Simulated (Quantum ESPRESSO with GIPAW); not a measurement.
# 133Cs and 81Br NMR of CsBr, calculated

Aim: the magnetic shielding of every site in CsBr.

Main program and level: Quantum ESPRESSO with GIPAW 8.0dev (patched build); DFT, PBE, plane-wave PAW (pslibrary 1.0.0 recipes), scalar-relativistic, GIPAW; a patched development version of the program.

## (1) Set-up

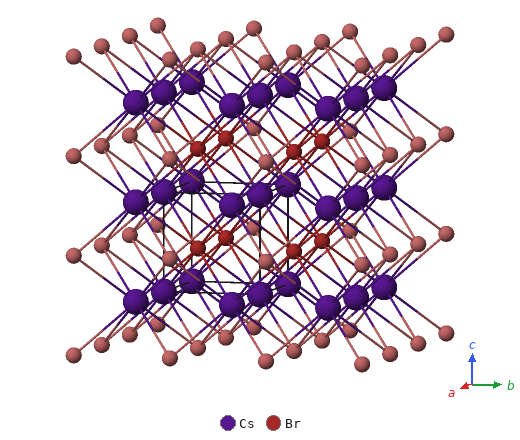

Start, viewed slightly off an axis; caesium purple, bromine red. 2×2×2 cells are drawn. Some periodic images of atoms are drawn too.

The cell is an entry of the Crystallography Open Database; it need not be the form that is stable at ambient conditions.

A relaxation of the atoms beforehand (Quantum ESPRESSO with GIPAW) moved none by more than 0.003 Å.

## (2) The SCF step

First the ground state. The response equations take the occupied wavefunctions as exact, so conv_thr is set much tighter than for an energy. No empty states are asked for: the response is solved without them. The mesh has a spacing of 0.30 Å⁻¹ at most. The PAW files were made with ld1.x from the pslibrary 1.0.0 recipes, with GIPAW reconstruction switched on (the recipe of Cs slightly mended, as the packaged one fails to give a sound file).

Contents of run_scf.py:

```python
from ase import Atoms
from ase.calculators.espresso import Espresso, EspressoProfile

atoms = Atoms(
    ['Cs', 'Br'],
    cell=[
        [4.28600000, 0.00000000, 0.00000000],
        [0.00000000, 4.28600000, 0.00000000],
        [0.00000000, 0.00000000, 4.28600000],
    ],
    scaled_positions=[
        [0.00000000, 0.00000000, 0.00000000],
        [0.50000000, 0.50000000, 0.50000000],
    ],
    pbc=True,
)
atoms.calc = Espresso(
    profile=EspressoProfile(command='mpirun -np 4 pw.x -nk 4', pseudo_dir='./'),
    pseudopotentials={
        'Cs': 'Cs.pbe-spnd-kjpaw_psl.1.0.0-gipaw.UPF',
        'Br': 'Br.pbe-dn-kjpaw_psl.1.0.0-gipaw.UPF',
    },
    input_data={
        'control': {'calculation': 'scf', 'prefix': 'x', 'outdir': './tmp/'},
        'system': {'ecutwfc': 65, 'ecutrho': 390, 'nbnd': 13},
        'electrons': {'conv_thr': 1.0e-10, 'mixing_beta': 0.7, 'electron_maxstep': 100},
    },
    kpts=(5, 5, 5),
    koffset=(1, 1, 1),
)
print('energy', atoms.get_potential_energy(), 'eV')
```

ASE writes espresso.pwi from it and starts pw.x, whose log goes to espresso.pwo.

Contents of espresso.pwi:

```
&CONTROL
   calculation      = 'scf'
   outdir           = './tmp/'
   prefix           = 'x'
   pseudo_dir       = './'
/
&SYSTEM
   nbnd             = 13
   ecutwfc          = 65
   ecutrho          = 390
   ntyp             = 2
   nat              = 2
   ibrav            = 0
/
&ELECTRONS
   electron_maxstep = 100
   conv_thr         = 1e-10
   mixing_beta      = 0.7
/
&IONS
/
&CELL
/
&FCP
/
&RISM
/
ATOMIC_SPECIES
Cs 132.90545196 Cs.pbe-spnd-kjpaw_psl.1.0.0-gipaw.UPF
Br 79.904 Br.pbe-dn-kjpaw_psl.1.0.0-gipaw.UPF

K_POINTS automatic
5 5 5  1 1 1

CELL_PARAMETERS angstrom
4.28600000000000 0.00000000000000 0.00000000000000
0.00000000000000 4.28600000000000 0.00000000000000
0.00000000000000 0.00000000000000 4.28600000000000

ATOMIC_POSITIONS angstrom
Cs 0.0000000000 0.0000000000 0.0000000000  
Br 2.1430000000 2.1430000000 2.1430000000
```

Started as:

```console
python run_scf.py
```

Log:

```text
Warning: card &CELL ignored
Warning: card &FCP ignored
Warning: card &RISM ignored
[...]
as large as its charge; the limit is 4.5
     Functions over the limit replaced by smooth ones with the moment of the charge, as mend_augmentation asks: 1
     This moves results (see INPUT_PW). Waves and levels in the save fit builds from 8.0dev_s219 on
     using ibrav=0 with symmetry is DISCOURAGED, use correct ibrav instead

     bravais-lattice index     =            0
     lattice parameter (alat)  =       8.0994  a.u.
     unit-cell volume          =     531.3163 (a.u.)^3
     number of atoms/cell      =            2
     number of atomic types    =            2
     number of electrons       =        26.00
     number of Kohn-Sham states=           13
     kinetic-energy cutoff     =      65.0000  Ry
     charge density cutoff     =     390.0000  Ry
     scf convergence threshold =      1.0E-10
     mixing beta               =       0.7000
     number of iterations used =            8  plain     mixing
     Exchange-correlation= SLA-PW-PBX-PBC
                           (   1   4   3   4   0   0   0)
[...]
Cs                9.00   132.90545     Cs( 1.00)
     Br               17.00    79.90400     Br( 1.00)

     48 Sym. Ops., with inversion, found
[...]
number of k points=    10
[...]
Dense  grid:    68999 G-vectors     FFT dimensions: (  54,  54,  54)

     Smooth grid:    37561 G-vectors     FFT dimensions: (  45,  45,  45)

     Initial potential from superposition of free atoms

     starting charge      25.9593, renormalised to      26.0000
     Starting wfcs are   14 randomized atomic wfcs

     Self-consistent Calculation

     iteration #  1     ecut=    65.00 Ry     beta= 0.70
     Davidson diagonalization with overlap
     ethr =  1.00E-02,  avg # of iterations =  1.3

     Threshold (ethr) on eigenvalues was too large:
     Diagonalizing with lowered threshold

     Davidson diagonalization with overlap
     ethr =  2.04E-04,  avg # of iterations =  2.1

     total energy              =    -866.87521475 Ry
     estimated scf accuracy    <       0.04461890 Ry

     iteration #  2     ecut=    65.00 Ry     beta= 0.70
     Davidson diagonalization with overlap
     ethr =  1.72E-04,  avg # of iterations =  3.0

     total energy              =    -866.88803207 Ry
     estimated scf accuracy    <       0.01127755 Ry

     iteration #  3     ecut=    65.00 Ry     beta= 0.70
[...]
total energy              =    -866.89051037 Ry
     estimated scf accuracy    <       0.00019203 Ry

[...]
total energy              =    -866.89057779 Ry
[...]
iteration #  8     ecut=    65.00 Ry     beta= 0.70
     Davidson diagonalization with overlap
     ethr =  2.68E-11,  avg # of iterations =  3.3

     total energy              =    -866.89057779 Ry
     estimated scf accuracy    <          4.2E-10 Ry

     iteration #  9     ecut=    65.00 Ry     beta= 0.70
     Davidson diagonalization with overlap
     ethr =  1.61E-12,  avg # of iterations =  3.3

     End of self-consistent calculation
     [one-electron energies left out]

!    total energy              =    -866.89057779 Ry
     total all-electron energy =    -20787.118910 Ry
     estimated scf accuracy    <          1.4E-11 Ry

     The total energy is the sum of the following terms:
     one-electron contribution =    -295.24396670 Ry
     hartree contribution      =     146.70532558 Ry
     xc contribution           =     -51.77980392 Ry
     ewald contribution        =    -159.91281874 Ry
     one-center paw contrib.   =    -506.65931401 Ry

     convergence has been achieved in   9 iterations
[...]
JOB DONE.
```

Elapsed: 8.2 s, on 4 MPI ranks of Arm Neoverse V2, shared host; peak memory 0.55 GiB.

It converged in 9 cycles to an estimated accuracy of 1e-11 Ry, on 10 irreducible k-points.

## (3) GIPAW: job nmr

The job finds the current that a weak uniform field induces (applied as a long wave, q_gipaw) and the field that this current makes at each nucleus. On atoms with p or d valence electrons much of the paramagnetic part arises close to the nucleus, where the PAW partial waves rebuild the true states. pawproj makes the reconstruction use the PAW data sets' own projectors.

Contents of nmr.in:

```
&inputgipaw
  job = 'nmr'
  prefix = 'x'
  tmp_dir = './tmp/'
  restart_mode = 'from_scratch'
  verbosity = 'low'
  q_gipaw = 0.01
  spline_ps = .true.
  conv_threshold = 1.0d-11
  use_nmr_macroscopic_shape = .false.
  pawproj(1) = .true.
  pawproj(2) = .true.
/
```

Started as:

```console
mpirun -np 4 gipaw.x -in nmr.in > nmr.out
```

Log:

```text
[banner, memory and clock lines left out]
[a note of our patched build left out]

     Parallelizing q-star over 1 images

     IMPORTANT: XC functional enforced from input :
     Exchange-correlation= PBE
                           (   1   4   3   4   0   0   0)
     Any further DFT definition will be discarded
     Please, verify this is what you really want

     In Br.pbe-dn-kjpaw_psl.1.0.0-gipaw.UPF the largest augmentation function (projectors 1 and 2, L = 0) is 11.1 times
     as large as its charge; the limit is 4.5
     Functions over the limit replaced by smooth ones with the moment of the charge, as in the saved run: 1

[...]
projs nearly linearly dependent: l=0  n1,n2= 1, 2  s=  0.99599729
[...]
alpha_pv=    116.2918 eV

     spline_ps is .false., expect some extrapolation errors

     q-space interpolation up to    78.00 Rydberg

     GIPAW job: nmr
     NMR macroscopic correction: no
[...]
Computing the magnetic susceptibility     isolve=0    ethr=  0.1000E-10
     Starting from scratch
     k-point #    1 of    10      pool #  1    cpu time:       0.8
[...]
End of magnetic susceptibility calculation

     f-sum rule (1st term):
           -20.3520          0.0000          0.0000
             0.0000        -20.3520          0.0000
             0.0000          0.0000        -20.3520

     f-sum rule (2nd term):
             0.0954          0.0000          0.0000
             0.0000          0.0954          0.0000
             0.0000          0.0000          0.0954

     f-sum rule (should be   -20.2597):
           -20.2566          0.0000          0.0000
             0.0000        -20.2566          0.0000
             0.0000          0.0000        -20.2566

[... susceptibilities left out ...]
     Contributions to the NMR chemical shifts: -------------------------------

     Macroscopic shape contribution in ppm:                    0.00
             0.0000          0.0000          0.0000
             0.0000          0.0000          0.0000
             0.0000          0.0000          0.0000

     Core contribution in ppm:

     Atom  1  Cs  pos: (  0.000000  0.000000  0.000000)  core sigma:        5984.74
     Atom  2  Br  pos: (  0.500000  0.500000  0.500000)  core sigma:        2721.38

     Bare contribution in ppm:

     Atom  1  Cs  pos: (  0.000000  0.000000  0.000000)  bare sigma:          90.21
[...]
Atom  2  Br  pos: (  0.500000  0.500000  0.500000)  bare sigma:          95.26
[...]
Diamagnetic contribution in ppm:

     Atom  1  Cs  pos: (  0.000000  0.000000  0.000000)  dia sigma:         -22.72
[...]
Atom  2  Br  pos: (  0.500000  0.500000  0.500000)  dia sigma:         341.10
[...]
Paramagnetic contribution in ppm:

     Atom  1  Cs  pos: (  0.000000  0.000000  0.000000)  para sigma:       -3313.23
[...]
Atom  2  Br  pos: (  0.500000  0.500000  0.500000)  para sigma:        -254.91
[...]
Paramagnetic US occ-occ contribution in ppm:

     Atom  1  Cs  pos: (  0.000000  0.000000  0.000000)  para_oo sigma:          -1.30
[...]
Atom  2  Br  pos: (  0.500000  0.500000  0.500000)  para_oo sigma:           1.64
[...]
Paramagnetic US L_R Q_R contribution in ppm:

     Atom  1  Cs  pos: (  0.000000  0.000000  0.000000)  para_lq sigma:        2594.34
[...]
Atom  2  Br  pos: (  0.500000  0.500000  0.500000)  para_lq sigma:        -526.53
[...]
Total NMR chemical shifts in ppm: ---------------------------------------
     (adopting the Simpson convention for anisotropy and asymmetry)-----------

     Atom  1  Cs  pos: (  0.000000  0.000000  0.000000)  Total sigma:        5332.04
          5332.0427         -0.0000         -0.0000
             0.0000       5332.0427          0.0000
            -0.0000         -0.0000       5332.0427

     Cs      1    anisotropy:     -0.00    eta:    0.0000
[...]
Atom  2  Br  pos: (  0.500000  0.500000  0.500000)  Total sigma:        2377.95
          2377.9481          0.0000         -0.0000
            -0.0000       2377.9481          0.0000
            -0.0000         -0.0000       2377.9481

     Br      2    anisotropy:     -0.00    eta:    0.0000
[...]
```

It took 63 s on 4 MPI ranks; peak memory 0.39 GiB; 4.2 min of CPU time.

The f-sum rule is met to 0.0031 of 20.3 (0.02 %). Converged shieldings require that this miss be small, but a small miss does not prove them. This build smooths some augmentation functions of the files as it reads them, which, it says, moves results; by how much was not measured here.

From the symmetric part of each tensor, with principal values σ11 ≤ σ22 ≤ σ33: σ_iso is their mean, the span is σ33 − σ11 and the skew 3(σ_iso − σ22)/span. (gipaw.x prints an anisotropy in another convention.)

```csv
site,atom no.,atoms in cell,σ_iso (ppm),span (ppm),skew
Cs,1,1,5332,0,-
Br,2,1,2378,0,-
```

The macroscopic shape term is switched off. For a spherical sample the valence susceptibility of this run would add about 9 ppm to every site, a rough estimate, since the susceptibility converges slowly and lacks part of the PAW terms. Differences within the crystal don't depend on it, but shieldings of different compounds can't be compared to better than a few ppm without it.

Cs and Br sit on cubic site symmetry, where the tensor must be isotropic.

## (4) NMR parameters by site

Covalently bonded atoms count as neighbours within 1.18 times the sum of their radii. Otherwise a cation's neighbours lie within 1.2 times its shortest bond (1.3 for large cations, each anion's radius taken off where they differ), and an anion's are the cations that count it.

```csv
site,atom no.,atoms in cell,surroundings,bonds (Å),σ_iso (ppm)
Cs,1,1,CsBr8,3.712,5332
Br,2,1,bound to Cs8,3.712,2378
```

## (5) What the settings change

Each row names what was changed: another mesh tests the sampling of the zone; another functional shows how far the paramagnetic term hangs on the exchange-correlation form; another cutoff tests the basis.

Changes of σ_iso (ppm) against the run above (PBE, cutoffs 65 and 390 Ry, mesh 5×5×5, 4.7 min). Times are CPU times of pw.x and gipaw.x together, on 4 MPI ranks of Arm Neoverse V2, shared host; on a shared host they are rough. A run is marked as doubtful where the f-sum miss passes 0.015 electrons, or that much for each three atoms in larger cells (with Tl, Pb, Hg, Bi or Sn a third of that, or a mesh spacing over 0.26 Å⁻¹), or where the susceptibility is unphysically large.

```csv
run,CPU time,f-sum miss,Cs,Br
mesh 6×6×6,4.8 min,6.0e-4,-3.4,-5.9
LDA,4.8 min,0.0041,-92.6,-107.6
cutoffs 45 and 290 Ry (coarse on purpose),2.4 min,0.014,+2.3,-60.6
mesh 3×3×3 (marked),2 min,0.081,+66.7,+81.0
Wu-Cohen,4.7 min,0.0036,-37.7,-43.4
```

The largest move is -107.6 ppm, on Br, from LDA.

## (6) A bad input

One more run, with a slip of the kind that is easily made.

Contents of scf.in:

```
&control
  calculation = 'scf'
  prefix = 'x'
  outdir = './tmp/'
  pseudo_dir = './'
/
&system
  ibrav = 0
  nat = 2
  ntyp = 2
  ecutwfc = 65
  ecutrho = 390
  nbnd = 13
/
&electrons
  conv_thr = 1.0d-10
  mixing_beta = 0.7
  electron_maxstep = 100
/
ATOMIC_SPECIES
  Cs 132.905 Cs.pbe-spnd-kjpaw_psl.1.0.0-gipaw.UPF
  Br 79.904 Br.pbe-dn-kjpaw_psl.1.0.0-gipaw.UPF
CELL_PARAMETERS angstrom
  4.28600000 0.00000000 0.00000000
  0.00000000 4.28600000 0.00000000
  0.00000000 0.00000000 4.28600000
ATOMIC_POSITIONS crystal
  Cs 0.00000000 0.00000000 0.00000000
  Br 0.50000000 0.50000000 0.50000000
K_POINTS automatic
  5 5 5 1 1 1
```

Started as:

```console
mpirun -np 4 pw.x -nk 4 -in scf.in > scf.out
```

This SCF reached its threshold; then the response:

nmr.in: that of step 3 with these lines changed.

```diff
@@ -8,3 +8,3 @@
   spline_ps = .true.
-  conv_threshold = 1.0d-11
+  conv_threshold = 0.01
   use_nmr_macroscopic_shape = .false.
```

Started as:

```console
mpirun -np 4 gipaw.x -in nmr.in > nmr.out
```

Log:

```text
[banner, memory and clock lines left out]
[a note of our patched build left out]

     Parallelizing q-star over 1 images

     IMPORTANT: XC functional enforced from input :
     Exchange-correlation= PBE
                           (   1   4   3   4   0   0   0)
     Any further DFT definition will be discarded
     Please, verify this is what you really want

     In Br.pbe-dn-kjpaw_psl.1.0.0-gipaw.UPF the largest augmentation function (projectors 1 and 2, L = 0) is 11.1 times
     as large as its charge; the limit is 4.5
     Functions over the limit replaced by smooth ones with the moment of the charge, as in the saved run: 1

[...]
projs nearly linearly dependent: l=0  n1,n2= 1, 2  s=  0.99599729
[...]
alpha_pv=    116.2918 eV

     spline_ps is .false., expect some extrapolation errors

     q-space interpolation up to    78.00 Rydberg

     GIPAW job: nmr
     NMR macroscopic correction: no
[...]
Computing the magnetic susceptibility     isolve=0    ethr=  0.1000E-01
     Starting from scratch
[...]
Paramagnetic contribution in ppm:

     Atom  1  Cs  pos: (  0.000000  0.000000  0.000000)  para sigma:       -2985.55
[...]
Atom  2  Br  pos: (  0.500000  0.500000  0.500000)  para sigma:       13789.68
[...]
Paramagnetic US occ-occ contribution in ppm:

     Atom  1  Cs  pos: (  0.000000  0.000000  0.000000)  para_oo sigma:          -6.96
[...]
Atom  2  Br  pos: (  0.500000  0.500000  0.500000)  para_oo sigma:         184.51
[...]
Paramagnetic US L_R Q_R contribution in ppm:

     Atom  1  Cs  pos: (  0.000000  0.000000  0.000000)  para_lq sigma:        2342.37
[...]
Atom  2  Br  pos: (  0.500000  0.500000  0.500000)  para_lq sigma:       -1015.39
[...]
Total NMR chemical shifts in ppm: ---------------------------------------
     (adopting the Simpson convention for anisotropy and asymmetry)-----------

     Atom  1  Cs  pos: (  0.000000  0.000000  0.000000)  Total sigma:        5399.59
[...]
Cs      1    anisotropy:     -0.00    eta:    0.0000
[...]
Atom  2  Br  pos: (  0.500000  0.500000  0.500000)  Total sigma:       16195.97
[...]
Br      2    anisotropy:      0.00    eta:    0.0000
[...]
```

Elapsed: 25 s, on 4 MPI ranks; peak memory 0.39 GiB; 100 s of CPU time.

The run ends without an error, but the fault (a loose response threshold) moves σ_iso of Br by +13818.0 ppm (both without the shape term); the f-sum rule is missed by 0.27 electrons. Its numbers are not to be used. The first-order states are not solved.

## (7) What came out

```yaml
133cs_shielding_without_shape_term: 5332 ppm
81br_shielding_without_shape_term: 2378 ppm
```

133Cs has one site (CsBr8), with isotropic shielding 5332 ppm (shape term left out). A shift needs a reference, δ = σ_ref − σ, fixed on measured compounds; for 133Cs of this kind at this level too few were at hand, or they scattered too widely about a line, so none is given. Going to mesh 6×6×6 changes no isotropic shielding by more than 6 ppm, a first measure of the error left in that respect. A higher cutoff was not carried through on these files. The cheaper run with cutoffs 45 and 290 Ry takes about 50 % of the time and is off by 2.3 ppm on Cs, and by 60.6 ppm at most. The largest change with the functional is 107.6 ppm in absolute shielding; part of that drops out once each functional has its own reference line. Spin-orbit coupling is missing, which matters for Cs. The scalar-relativistic files are used with non-relativistic response operators, which weighs most on the heavy atoms' own shieldings. This build of gipaw.x prints that it is not audited and that its numbers are no references by themselves. It also reports spline_ps as false although the input sets it; why was not traced.

[Banner, clock, file and message-heading lines were taken out of the pw.x and gipaw.x logs.]

[Logs are printed without paths, hosts, clocks, repeated set-up lines and the standing remarks that a program may print on its own settings, such as how far it seeks lower states.]

[Hosts, paths, dates, database ids (printed as entryN), source tags and the programs' standing remarks are cut or masked in the printed files.]

[Where no reference line passes its bar on scatter, no shift is given, so a measured shift of this compound may stand uncompared.]
